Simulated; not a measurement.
# GdCu₂: which moments are parallel?

GdCu₂, orthorhombic, space group Imma (No. 74). Collinear spins, PBE+U. Arrows show the moments; their direction in space is only a way to draw them. Other atoms are drawn small. Thin lines mark a cell that repeats in the calculation.

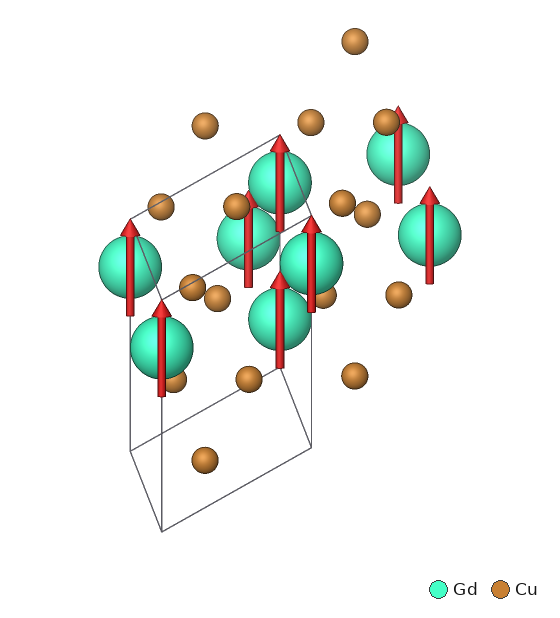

The Gd atoms carry 7.13 μB each, as the program attributes them to the atoms. All Gd moments point the same way: the order is ferromagnetic. One run doesn't tell whether another order has a lower energy.

The run (SCF, PBE+U, spin-polarised, GdCu2, 6 atoms, k-mesh 12×12×12, cutoff 420 eV) took 2.5 min on 4 threads of Arm Neoverse V1, shared host.
